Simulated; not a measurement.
# SbC: a trial structure relaxed, part 2 of 3

Where does this trial cell of SbC go when cell and atoms are let free?

DFT PBE, scalar-relativistic, plane waves, PAW.

## 3. A loose first relaxation

Contents of input.yaml:

```yaml
crystal:
  lattice:
    - [1.6588157, -2.45980698, 0.0]
    - [1.6588157, 2.45980698, 0.0]
    - [0.0, 0.0, 4.73756115]
  atoms:
    - { symbol: Sb, position: [0.0, 0.0, 0.0] }
    - { symbol: C, position: [0.5, 0.5, 0.5] }
basis:
  ecutwfc: 420
kpoints:
  mp_grid: { grid: [6, 6, 4] }
hamiltonian:
  xc: pbe
scf:
  occupations: { method: gaussian, width: 0.1 }
  lower_state_search: "off"
output:
  forces: true
  stress: true
  eigenvalues: true
relax:
  adjacent_minimum: "off"
  f_tol: 0.04
  max_steps: 70
  cell: { stress_tol: 0.4 }
```

The run is started by

```console
> dft run input.yaml --threads 1 --pin off --max-ram 2560MiB --backend cpu --events-out ev --progress --plain --runs-dir out
```

Output:

```text
Warning: RAYON_NUM_THREADS=1 ignored (pool sized by the plan → 1); use --threads N
Engine: dft, aarch64-unknown-linux-gnu
Pseudopotentials: kind: paw
Pseudopotential: Sb, paw, valence charge 15, recommended cutoff 420 eV (normal), Sb.paw
Pseudopotential: C, paw, valence charge 4, recommended cutoff 420 eV (normal), C.paw
Functional definition: PBE
  parameter kappa = 0.804
  parameter beta = 0.06672455060314922
  exchange = pbe_x(kappa = kappa, mu = beta*pi^2/3)
  correlation = pbe_c(beta = beta)
Crystal: 2 atoms, lattice volume = 38.662 Å³
Basis set: ecut = 420 eV, 743 PW (Γ), exchange–correlation on 40×40×64 points (8 copies of the dense FFT grid, shifted against one another)
Bands: 14, of which v1, the nominal top of the filled ones, is band 10 counted from 1 (9 counted from 0)
Symmetry: 8 space group operations
Space group: Cmmm (ITA 65), of the structure as read, at distance tolerance 3.4e-5 Å
k-points: 39 of 144
Non-local potential: Sb, projectors of the file, l = 0: 2, l = 1: 2, l = 2: 2, l = 3: 2
Non-local potential: C, projectors of the file, l = 0: 2, l = 1: 2, l = 2: 1
PAW form: soft (Blöchl's): semilocal exchange-correlation on the pseudo side does not see the compensation charge
PAW one-centre angular grid: Sb, 590 points (default); XC on 64 Gauss nodes
PAW one-centre angular grid: C, 110 points (default); XC on 64 Gauss nodes
Initial density: superposition of atomic densities (neutral atoms: chi_scale 0, normalization atom), corrected by the library's trained network
Initial wavefunctions: pseudopotential atomic-orbital guess
Functional: x = pbe(κ = 0.804, μ = 0.2195149727645171), c = pbe(β = 0.06672455060314922)
SCF iter   1: F=—  HF=-6729.679118 eV  |F-HF|=—  |Δ(HF+E_count)|=         —  Δρ=2.82e-3  dr2=6.58e-3  ethr=1.77e-3  ⟨swp⟩=5.2  Hψ=2948  notcnv=0
preconditioner: auto → none  [metal: Δε(μ)=0.034 eV  Ē_g=9.252 eV  σ=0.100 eV  W_gap=0.19  n_scr=6 (ndim 8)  ℏωp=17.9 eV  f_vac=0.000  D(μ)=2.05/eV (n_scr^D=22)  sad-step TF]
SCF iter   2: F=—  HF=-6729.678003 eV  |F-HF|=—  |Δ(HF+E_count)|=   1.12e-3  Δρ=2.27e-3  dr2=5.11e-3  ethr=3.46e-5  ⟨swp⟩=2.0  Hψ=991  notcnv=0
SCF iter   3: F=—  HF=-6729.677448 eV  |F-HF|=—  |Δ(HF+E_count)|=   5.55e-4  Δρ=8.47e-4  dr2=2.30e-4  ethr=2.69e-5  ⟨swp⟩=1.3  Hψ=575  notcnv=0
SCF iter   4: F=—  HF=-6729.677353 eV  |F-HF|=—  |Δ(HF+E_count)|=   9.46e-5  Δρ=2.76e-4  dr2=2.03e-5  ethr=1.21e-6  ⟨swp⟩=2.4  Hψ=862  notcnv=0
SCF iter   5: F=—  HF=-6729.677370 eV  |F-HF|=—  |Δ(HF+E_count)|=   1.75e-5  Δρ=1.01e-4  dr2=3.18e-6  ethr=1.07e-7  ⟨swp⟩=2.0  Hψ=898  notcnv=0
SCF iter   6: F=—  HF=-6729.677369 eV  |F-HF|=—  |Δ(HF+E_count)|=   1.45e-6  Δρ=4.12e-5  dr2=7.75e-7  ethr=1.68e-8  ⟨swp⟩=2.2  Hψ=788  notcnv=0
SCF iter   7: F=-6729.677369 eV  HF=-6729.677369 eV  |F-HF|=1.17e-9  |Δ(HF+E_count)|=   2.55e-7  Δρ=3.76e-6  dr2=2.41e-9  ethr=5.26e-10  ⟨swp⟩=4.8  Hψ=2392  notcnv=0
SCF 1 converged in 7 iterations: F = -6729.677369 eV  dr2 = 2.41e-9
relax step   1: F+E_penalty+E_count = -6729.67736873 eV  Δ(F+E_penalty+E_count) = +0.000e0 eV  max|allowed force component| = 1.972e-31 eV/Å  Δτ_max = 0.0000 Å  P = -5.558 GPa  Ω = 38.662 Å³  (7 SCF iters, dr2 threshold 1.00e-7 eV, accepted)
Crystal: 2 atoms, lattice volume = 37.246 Å³
Basis set: ecut = 420 eV, 719 PW (Γ), exchange–correlation on 40×40×64 points (8 copies of the dense FFT grid, shifted against one another)
Initial density: handed on by an earlier stage of this run
Initial wavefunctions: those handed on with the density
iter 1 solved again at ethr=2.42e-4 eV; its pass at ethr=3.10e-3 eV (dr2=4.60e-2 eV) is discarded
SCF iter   1: F=—  HF=-6729.974702 eV  |F-HF|=—  |Δ(HF+E_count)|=         —  Δρ=7.29e-3  dr2=4.65e-2  ethr=2.42e-4  ⟨swp⟩=1.0  Hψ=3804  notcnv=0
preconditioner: auto → none  [metal: Δε(μ)=0.077 eV  Ē_g=9.491 eV  σ=0.100 eV  W_gap=0.36  n_scr=6 (ndim 8)  ℏωp=18.3 eV  f_vac=0.000  D(μ)=1.86/eV (n_scr^D=22)]
SCF iter   2: F=—  HF=-6729.968800 eV  |F-HF|=—  |Δ(HF+E_count)|=   5.90e-3  Δρ=2.78e-3  dr2=5.06e-3  ethr=2.42e-4  ⟨swp⟩=1.0  Hψ=547  notcnv=0
SCF iter   3: F=—  HF=-6729.968141 eV  |F-HF|=—  |Δ(HF+E_count)|=   6.60e-4  Δρ=7.40e-4  dr2=3.59e-4  ethr=2.66e-5  ⟨swp⟩=1.3  Hψ=567  notcnv=0
SCF iter   4: F=—  HF=-6729.968135 eV  |F-HF|=—  |Δ(HF+E_count)|=   5.39e-6  Δρ=1.69e-4  dr2=4.69e-6  ethr=1.89e-6  ⟨swp⟩=1.5  Hψ=570  notcnv=0
SCF iter   5: F=—  HF=-6729.968147 eV  |F-HF|=—  |Δ(HF+E_count)|=   1.16e-5  Δρ=2.02e-5  dr2=8.48e-8  ethr=2.47e-8  ⟨swp⟩=2.0  Hψ=723  notcnv=0
SCF iter   6: F=-6729.968147 eV  HF=-6729.968147 eV  |F-HF|=3.16e-9  |Δ(HF+E_count)|=   4.92e-8  Δρ=5.15e-6  dr2=4.49e-9  ethr=4.46e-10  ⟨swp⟩=2.8  Hψ=2225  notcnv=0
the search or the solves at the SCF's close seem to have found levels that the self-consistency loop had missed (the run counts 1). By its estimate they hold under 1e-12 electrons; where the run keeps them, the occupations were computed again with them
SCF 2 converged in 6 iterations: F = -6729.968147 eV  dr2 = 4.49e-9
relax step   2: F+E_penalty+E_count = -6729.96814685 eV  Δ(F+E_penalty+E_count) = -2.908e-1 eV  max|allowed force component| = 3.328e-31 eV/Å  Δτ_max = 0.0000 Å  P = -5.635 GPa  Ω = 37.246 Å³  energy of the carried Pulay correction = +1.393e-3 eV  (6 SCF iters, dr2 threshold 2.00e-7 eV, accepted)
Crystal: 2 atoms, lattice volume = 35.769 Å³
Basis set: ecut = 420 eV, 675 PW (Γ), exchange–correlation on 40×40×64 points (8 copies of the dense FFT grid, shifted against one another)
iter 1 solved again at ethr=3.64e-4 eV; its pass at ethr=3.10e-3 eV (dr2=6.92e-2 eV) is discarded
SCF iter   1: F=—  HF=-6730.288621 eV  |F-HF|=—  |Δ(HF+E_count)|=         —  Δρ=9.43e-3  dr2=6.98e-2  ethr=3.64e-4  ⟨swp⟩=1.0  Hψ=3725  notcnv=0
preconditioner: auto → none  [metal: Δε(μ)=0.074 eV  Ē_g=9.760 eV  σ=0.100 eV  W_gap=0.36  n_scr=6 (ndim 8)  ℏωp=18.6 eV  f_vac=0.000  D(μ)=2.26/eV (n_scr^D=22)]
SCF iter   2: F=—  HF=-6730.280052 eV  |F-HF|=—  |Δ(HF+E_count)|=   8.57e-3  Δρ=3.58e-3  dr2=7.33e-3  ethr=3.64e-4  ⟨swp⟩=1.1  Hψ=549  notcnv=0
SCF iter   3: F=—  HF=-6730.279109 eV  |F-HF|=—  |Δ(HF+E_count)|=   9.43e-4  Δρ=1.14e-3  dr2=7.78e-4  ethr=3.86e-5  ⟨swp⟩=1.2  Hψ=555  notcnv=0
SCF iter   4: F=—  HF=-6730.279068 eV  |F-HF|=—  |Δ(HF+E_count)|=   4.12e-5  Δρ=1.86e-4  dr2=6.27e-6  ethr=4.09e-6  ⟨swp⟩=1.5  Hψ=576  notcnv=0
SCF iter   5: F=—  HF=-6730.279080 eV  |F-HF|=—  |Δ(HF+E_count)|=   1.29e-5  Δρ=2.89e-5  dr2=1.70e-7  ethr=3.30e-8  ⟨swp⟩=2.1  Hψ=757  notcnv=0
SCF iter   6: F=-6730.279080 eV  HF=-6730.279080 eV  |F-HF|=8.73e-9  |Δ(HF+E_count)|=   5.20e-8  Δρ=8.09e-6  dr2=1.04e-8  ethr=8.95e-10  ⟨swp⟩=2.9  Hψ=2207  notcnv=0
SCF 3 converged in 6 iterations: F = -6730.279080 eV  dr2 = 1.04e-8
relax step   3: F+E_penalty+E_count = -6730.27908045 eV  Δ(F+E_penalty+E_count) = -3.109e-1 eV  max|allowed force component| = 1.479e-30 eV/Å  Δτ_max = 0.0000 Å  P = -5.295 GPa  Ω = 35.769 Å³  energy of the carried Pulay correction = +2.890e-3 eV  (6 SCF iters, dr2 threshold 2.00e-7 eV, accepted)
[... from here on, the SCF cycles and remarks between the steps are left out ...]
relax step   4: F+E_penalty+E_count = -6730.63924145 eV  Δ(F+E_penalty+E_count) = -3.602e-1 eV  max|allowed force component| = 2.506e-29 eV/Å  Δτ_max = 0.0000 Å  P = -4.492 GPa  Ω = 34.358 Å³  energy of the carried Pulay correction = +4.379e-3 eV  (6 SCF iters, dr2 threshold 2.00e-7 eV, accepted)
relax step   5: F+E_penalty+E_count = -6730.96989509 eV  Δ(F+E_penalty+E_count) = -3.307e-1 eV  max|allowed force component| = 3.821e-31 eV/Å  Δτ_max = 0.0000 Å  P = -3.184 GPa  Ω = 33.142 Å³  energy of the carried Pulay correction = +5.720e-3 eV  (6 SCF iters, dr2 threshold 2.00e-7 eV, accepted)
relax step   6: F+E_penalty+E_count = -6731.19181839 eV  Δ(F+E_penalty+E_count) = -2.219e-1 eV  max|allowed force component| = 7.889e-31 eV/Å  Δτ_max = 0.0000 Å  P = -0.054 GPa  Ω = 31.777 Å³  energy of the carried Pulay correction = +7.262e-3 eV  (6 SCF iters, dr2 threshold 2.00e-7 eV, accepted)
relax step   7: F+E_penalty+E_count = -6731.38262545 eV  Δ(F+E_penalty+E_count) = -1.908e-1 eV  max|allowed force component| = 1.183e-30 eV/Å  Δτ_max = 0.0000 Å  P = +2.027 GPa  Ω = 31.204 Å³  energy of the carried Pulay correction = +7.993e-3 eV  (6 SCF iters, dr2 threshold 2.00e-7 eV, accepted)
relax step   8: F+E_penalty+E_count = -6731.41504751 eV  Δ(F+E_penalty+E_count) = -3.242e-2 eV  max|allowed force component| = 0.000e0 eV/Å  Δτ_max = 0.0000 Å  P = -0.669 GPa  Ω = 32.213 Å³  energy of the carried Pulay correction = +6.944e-3 eV  (6 SCF iters, dr2 threshold 2.00e-7 eV, accepted)
relax step   9: F+E_penalty+E_count = -6731.43994387 eV  Δ(F+E_penalty+E_count) = -2.490e-2 eV  max|allowed force component| = 7.889e-31 eV/Å  Δτ_max = 0.0000 Å  P = -1.127 GPa  Ω = 32.130 Å³  energy of the carried Pulay correction = +7.039e-3 eV  (6 SCF iters, dr2 threshold 2.00e-7 eV, accepted)
relax step  10: F+E_penalty+E_count = -6731.45679959 eV  Δ(F+E_penalty+E_count) = -1.686e-2 eV  max|allowed force component| = 8.382e-31 eV/Å  Δτ_max = 0.0000 Å  P = +1.387 GPa  Ω = 31.673 Å³  energy of the carried Pulay correction = +7.551e-3 eV  (6 SCF iters, dr2 threshold 2.00e-7 eV, accepted)
relax step  11: F+E_penalty+E_count = -6731.45908933 eV  Δ(F+E_penalty+E_count) = -2.290e-3 eV  max|allowed force component| = 3.944e-31 eV/Å  Δτ_max = 0.0000 Å  P = +3.703 GPa  Ω = 31.604 Å³  energy of the carried Pulay correction = +7.677e-3 eV  (6 SCF iters, dr2 threshold 2.00e-7 eV, accepted)
relax step  12: F+E_penalty+E_count = -6731.47077365 eV  Δ(F+E_penalty+E_count) = -1.168e-2 eV  max|allowed force component| = 0.000e0 eV/Å  Δτ_max = 0.0000 Å  P = -1.025 GPa  Ω = 32.601 Å³  energy of the carried Pulay correction = +6.600e-3 eV  (6 SCF iters, dr2 threshold 2.00e-7 eV, accepted)
relax step  13: F+E_penalty+E_count = -6731.47444281 eV  Δ(F+E_penalty+E_count) = -3.669e-3 eV  max|allowed force component| = 8.936e-31 eV/Å  Δτ_max = 0.0000 Å  P = +0.233 GPa  Ω = 32.321 Å³  energy of the carried Pulay correction = +6.893e-3 eV  (6 SCF iters, dr2 threshold 2.00e-7 eV, accepted)
relax step  14: F+E_penalty+E_count = -6731.47440209 eV  Δ(F+E_penalty+E_count) = +4.072e-5 eV  max|allowed force component| = 1.775e-30 eV/Å  Δτ_max = 0.0000 Å  P = -0.143 GPa  Ω = 32.429 Å³  energy of the carried Pulay correction = +6.776e-3 eV  (6 SCF iters, dr2 threshold 2.00e-7 eV, accepted)
relax step  15: F+E_penalty+E_count = -6731.53623943 eV  Δ(F+E_penalty+E_count) = -6.184e-2 eV  max|allowed force component| = 1.381e-30 eV/Å  Δτ_max = 0.0000 Å  P = +1.902 GPa  Ω = 32.429 Å³  stress off target by 5.92e0 GPa  SCF on the basis re-selected at this cell (its energy is not comparable with the rows above)  (6 SCF iters)
relax step  16: F+E_penalty+E_count = -6731.56868006 eV  Δ(F+E_penalty+E_count) = -3.244e-2 eV  max|allowed force component| = 2.465e-32 eV/Å  Δτ_max = 0.0000 Å  P = +2.039 GPa  Ω = 33.208 Å³  energy of the carried Pulay correction = -9.280e-4 eV  (6 SCF iters, dr2 threshold 2.00e-7 eV, accepted)
relax step  17: F+E_penalty+E_count = -6731.58077557 eV  Δ(F+E_penalty+E_count) = -1.210e-2 eV  max|allowed force component| = 1.282e-30 eV/Å  Δτ_max = 0.0000 Å  P = +0.294 GPa  Ω = 34.587 Å³  energy of the carried Pulay correction = -2.575e-3 eV  (6 SCF iters, dr2 threshold 2.00e-7 eV, accepted)
relax step  18: F+E_penalty+E_count = -6731.58084769 eV  Δ(F+E_penalty+E_count) = -7.212e-5 eV  max|allowed force component| = 3.451e-31 eV/Å  Δτ_max = 0.0000 Å  P = +0.027 GPa  Ω = 34.828 Å³  energy of the carried Pulay correction = -2.855e-3 eV  (6 SCF iters, dr2 threshold 2.00e-7 eV, accepted)
relax step  19: F+E_penalty+E_count = -6731.58644988 eV  Δ(F+E_penalty+E_count) = -5.602e-3 eV  max|allowed force component| = 4.437e-31 eV/Å  Δτ_max = 0.0000 Å  P = +0.195 GPa  Ω = 34.828 Å³  stress off target by 4.69e-1 GPa  SCF on the basis re-selected at this cell (its energy is not comparable with the rows above)  (6 SCF iters)
relax step  20: F+E_penalty+E_count = -6731.58663013 eV  Δ(F+E_penalty+E_count) = -1.803e-4 eV  max|allowed force component| = 3.155e-30 eV/Å  Δτ_max = 0.0000 Å  P = +0.029 GPa  Ω = 35.081 Å³  energy of the carried Pulay correction = -2.970e-4 eV  (6 SCF iters, dr2 threshold 2.00e-7 eV, accepted)
iter 1 solved again at ethr=2.01e-7 eV; its pass at ethr=3.10e-3 eV (dr2=3.82e-5 eV) is discarded
SCF iter   1: F=—  HF=-6731.586929 eV  |F-HF|=—  |Δ(HF+E_count)|=         —  Δρ=2.83e-5  dr2=6.13e-8  ethr=2.01e-7  ⟨swp⟩=2.7  Hψ=4334  notcnv=0
preconditioner: auto → none  [metal: Δε(μ)=0.032 eV  Ē_g=11.198 eV  σ=0.100 eV  W_gap=0.18  n_scr=8 (ndim 8)  ℏωp=18.8 eV  f_vac=0.000  D(μ)=1.93/eV (n_scr^D=20)]
SCF iter   2: F=—  HF=-6731.586930 eV  |F-HF|=—  |Δ(HF+E_count)|=   1.53e-6  Δρ=1.41e-5  dr2=1.12e-8  ethr=3.23e-10  ⟨swp⟩=2.2  Hψ=912  notcnv=0
iter 3 did not close the SCF: its close was put off for the readings that it lacked (scf_convergence_deferred on its scf_iter line)
SCF iter   3: F=-6731.586930 eV  HF=-6731.586930 eV  |F-HF|=5.35e-10  |Δ(HF+E_count)|=   6.88e-8  Δρ=1.74e-6  dr2=3.56e-10  ethr=5.92e-11  ⟨swp⟩=2.0  Hψ=727  notcnv=0
iter 4 did not close the SCF: its close was put off for the readings that it lacked (scf_convergence_deferred on its scf_iter line)
SCF iter   4: F=-6731.586930 eV  HF=-6731.586930 eV  |F-HF|=6.09e-11  |Δ(HF+E_count)|=  6.45e-10  Δρ=4.99e-7  dr2=2.64e-11  ethr=1.87e-12  ⟨swp⟩=2.0  Hψ=916  notcnv=0
iter 5 did not close the SCF: its close was put off for the readings that it lacked (scf_convergence_deferred on its scf_iter line)
SCF iter   5: F=-6731.586930 eV  HF=-6731.586930 eV  |F-HF|=5.46e-12  |Δ(HF+E_count)|=  7.73e-11  Δρ=7.56e-8  dr2=9.58e-13  ethr=1.00e-12  ⟨swp⟩=1.3  Hψ=558  notcnv=0
SCF iter   6: F=-6731.586930 eV  HF=-6731.586930 eV  |F-HF|=2.73e-12  |Δ(HF+E_count)|=    0.00e0  Δρ=1.92e-8  dr2=6.18e-14  ethr=1.00e-12  ⟨swp⟩=1.6  Hψ=1291  notcnv=0
SCF 21 converged in 6 iterations: F = -6731.586930 eV  dr2 = 6.18e-14
relax step  21: F+E_penalty+E_count = -6731.58693026 eV  Δ(F+E_penalty+E_count) = -3.001e-4 eV  max|allowed force component| = 3.944e-30 eV/Å  Δτ_max = 0.0000 Å  P = +0.030 GPa  Ω = 35.081 Å³  stress off target by 1.40e-1 GPa  SCF on the basis re-selected at this cell (its energy is not comparable with the rows above)  (6 SCF iters)
basis re-selected at this cell: Δ(F+E_penalty+E_count) = -3.001e-4 eV, ΔP = +0.000 GPa vs the last step (what re-selecting the basis moved, of the pressure what is left beyond the Pulay correction that the steps carried, after the strain that the cell walked since its last selection, with what the two solves' SCF thresholds leave and, on support functions, any second-order correction that the steps lacked; it is no measure of the basis error at this ecutwfc). This SCF's stress stands 1.40e-1 GPa from its target on what of the cell is left free (relax.cell.stress_tol is 4.00e-1 GPa) and its largest allowed force component is 3.94e-30 eV/Å (relax.f_tol is 4.00e-2 eV/Å): within both
SCF converged after 6 iterations
Free energy (F): -6731.586930 eV
Harris-Foulkes:  -6731.586930 eV  (|F-HF|=2.73e-12)
Internal energy: -6731.577255 eV  (E = F + TS)
E sigma→0 (E₀):  -6731.582093 eV
Entropy (-TS):   -0.009675 eV (-4.837 meV/atom)
Fermi energy:    10.352083 eV
--- Per-component energies (eV) ---
  E_band       = -148.018763
  E_kinetic    = 291.059412
  E_local      = -1637.528084  (includes V_loc(G=0)·N_el)
  E_nonlocal   = 391.100369
  E_hartree    = 731.812396
  E_xc         = -185.029885
  E_vxc        = -153.936190  (∫ρ·V_xc dr)
  E_paw        = -4675.198038  (= ΣΔE_a)
  E_vpaw       = -502.339056  (= ΣTr[D̂ρ^β])
  E_aug_tail   = 0.000004  (compensation charges beyond the density's cutoff)
  E_ewald      = -1647.793429
  E_smearing   = -0.009675  (= −TS)
  E_closure    = -0.000000  (closes the sum)
  Σ components = -6731.586930   (vs F -6731.586930, Δ=0.00e0)
--- Forces (eV/Å), atoms counted from 1 ---
  atom   1  Sb    -0.00000000     0.00000000     0.00000000
  atom   2  C      0.00000000     0.00000000     0.00000000
  max |Σ_I F_I| component: 4.73e-30 eV/Å
--- Stress (GPa, compression-positive) ---
       -0.049946       0.000000       0.000000
        0.000000       0.140407       0.000000
        0.000000       0.000000      -0.001882
  P = ⅓ Tr σ = 0.0295 GPa (0.295 kbar)
--- Band table (eV; the first three rows and the last of 39) ---
  k-point 0: bands = ["-19.0319", "-18.9726", "-18.9291", "-18.9017", "-18.8423", "-4.3224", "7.4809", "8.1111", "8.2446", "8.6470", "15.2542", "15.7168", "16.8504", "19.6780"]
  k-point 1: bands = ["-19.0237", "-18.9275", "-18.9211", "-18.9175", "-18.8675", "-3.4786", "3.0986", "8.9968", "9.4058", "11.4007", "14.5822", "16.1869", "16.8343", "17.8388"]
  k-point 2: bands = ["-19.0191", "-18.9333", "-18.9259", "-18.8926", "-18.8658", "-1.1434", "-0.7385", "10.3828", "10.7397", "13.0544", "13.5868", "14.0138", "15.1729", "18.5970"]
  k-point 38: bands = ["-19.0140", "-18.9441", "-18.9112", "-18.8943", "-18.8539", "-0.5958", "0.3729", "7.3371", "8.1127", "10.1506", "14.0041", "14.1124", "14.1709", "20.4404"]
--- Relaxed structure (18 steps of the walk, 18 accepted, 3 SCFs on fresh bases) ---
  F+E_penalty+E_count = -6731.58693026 eV   max|allowed force component| = 3.944e-30 eV/Å   (the final SCF, on the basis selected at the relaxed cell)
  cell:  # Å, volume = 35.0806 Å³
    - [1.6012499743939779, -3.3799500885543177, 0.0]
    - [1.6012499743939779, 3.3799500885543177, 0.0]
    - [0.0, 0.0, 3.240916112813332]
  atoms:
    - { symbol: Sb, position: [-2.8345387635824458e-36, -2.8345387635824458e-36, 0.0] }
    - { symbol: C, position: [0.49999999999999994, 0.49999999999999994, 0.4999999999999999] }
```

Run time: 48 s. Hardware: 1 thread of Arm Neoverse N1, shared host; peak memory 0.3 GiB.

Step by step:

| step | energy from step 1 (eV/cell) | largest force component (eV/Å) | pressure (GPa) | volume (Å³) |
| --- | --- | --- | --- | --- |
| 1 | 0.0000 | 0.0000 | -5.56 | 38.66 |
| 2 | -0.2908 | 0.0000 | -5.63 | 37.25 |
| 3 | -0.6017 | 0.0000 | -5.30 | 35.77 |
| 4 | -0.9619 | 0.0000 | -4.49 | 34.36 |
| 5 | -1.2925 | 0.0000 | -3.18 | 33.14 |
| 6 | -1.5144 | 0.0000 | -0.05 | 31.78 |
| 7 | -1.7053 | 0.0000 | 2.03 | 31.20 |
| 8 | -1.7377 | 0.0000 | -0.67 | 32.21 |
| 9 | -1.7626 | 0.0000 | -1.13 | 32.13 |
| 10 | -1.7794 | 0.0000 | 1.39 | 31.67 |
| 11 | -1.7817 | 0.0000 | 3.70 | 31.60 |
| 12 | -1.7934 | 0.0000 | -1.02 | 32.60 |
| 13 | -1.7971 | 0.0000 | 0.23 | 32.32 |
| 14 | -1.7970 | 0.0000 | -0.14 | 32.43 |
| 15 | -1.8589 | 0.0000 | 1.90 | 32.43 |
| 16 | -1.8913 | 0.0000 | 2.04 | 33.21 |
| 17 | -1.9034 | 0.0000 | 0.29 | 34.59 |
| 18 | -1.9035 | 0.0000 | 0.03 | 34.83 |
| 19 | -1.9091 | 0.0000 | 0.19 | 34.83 |
| 20 | -1.9093 | 0.0000 | 0.03 | 35.08 |
| 21 | -1.9096 | 0.0000 | 0.03 | 35.08 |

Step 1 is the start. Steps 15, 19, 21 each repeat the geometry before them on a plane-wave basis chosen anew, so the energy can jump there without any move.

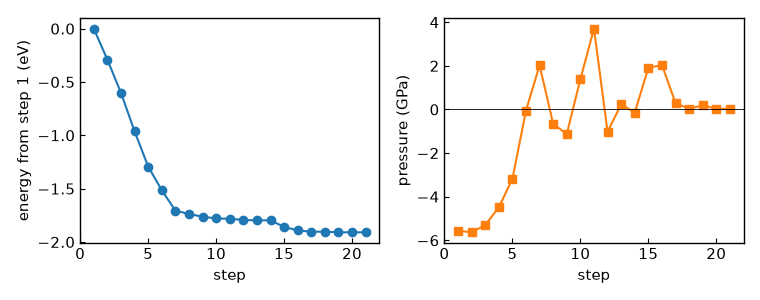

Energy and pressure along the relaxation.

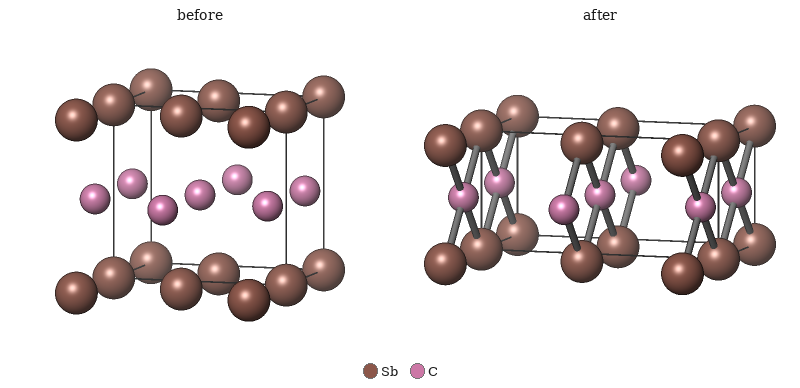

The structure before (left) and after (right) the relaxation, drawn at the same scale.

Lengths and angles in the start's conventional setting:

|  | before | after | change |
| --- | --- | --- | --- |
| a (Å) | 3.318 | 3.202 | -3.5 % |
| b (Å) | 4.920 | 6.760 | +37.4 % |
| c (Å) | 4.738 | 3.241 | -31.6 % |
| volume (Å³/atom) | 19.33 | 17.54 | -9.3 % |
| shortest distance (Å) | 2.892 | 2.278 | -21.2 % |
| space group (0.01 Å) | Cmmm | Cmmm | same |

The run keeps the 8 symmetry operations of the start, so it could not have lowered the symmetry.

## 4. Coarse relaxation, continued

The end of the coarse run is made exact in the group found at a tolerance of 0.06 Å and reduced to its primitive cell.

Changes to input.yaml since step 3:

```diff
@@ -2,5 +2,5 @@
   lattice:
-    - [1.6588157, -2.45980698, 0.0]
-    - [1.6588157, 2.45980698, 0.0]
-    - [0.0, 0.0, 4.73756115]
+    - [1.6012499744, -3.3799500886, 0.0]
+    - [1.6012499744, 3.3799500886, 0.0]
+    - [0.0, 0.0, 3.2409161128]
   atoms:
@@ -11,3 +11,3 @@
 kpoints:
-  mp_grid: { grid: [6, 6, 4] }
+  mp_grid: { grid: [6, 6, 6] }
 hamiltonian:
```

The run is started by

```console
> dft run input.yaml --threads 1 --pin off --max-ram 2560MiB --backend cpu --events-out ev --progress --plain --runs-dir out
```

Output, cut to the lines that bear on the results:

```text
[...]
relax step   8: F+E_penalty+E_count = -6731.68679612 eV  Δ(F+E_penalty+E_count) = -5.437e-4 eV  max|allowed force component| = 4.437e-31 eV/Å  Δτ_max = 0.0000 Å  P = +0.052 GPa  Ω = 37.680 Å³  stress off target by 1.27e-1 GPa  SCF on the basis re-selected at this cell (its energy is not [...]
SCF converged after 6 iterations
Free energy (F): -6731.686796 eV
[...]
E sigma→0 (E₀):  -6731.684583 eV
[...]
--- Relaxed structure (6 steps of the walk, 5 accepted, 2 SCFs on fresh bases) ---
  F+E_penalty+E_count = -6731.68679612 eV   max|allowed force component| = 4.437e-31 eV/Å   (the final SCF, on the basis selected at the relaxed cell)
  cell:  # Å, volume = 37.6804 Å³
    - [1.5940525640345033, -3.687371990785586, 0.0]
    - [1.5940525640345033, 3.687371990785586, 0.0]
    - [0.0, 0.0, 3.2052775365735053]
  atoms:
    - { symbol: Sb, position: [2.8189841557055917e-36, 2.8189841557055917e-36, 0.0] }
    - { symbol: C, position: [0.5, 0.5, 0.5] }
```

Run time: 25 s. Hardware: 1 thread of Arm Neoverse N1, shared host; peak memory 0.32 GiB.

(Continued in part 3 of 3.)
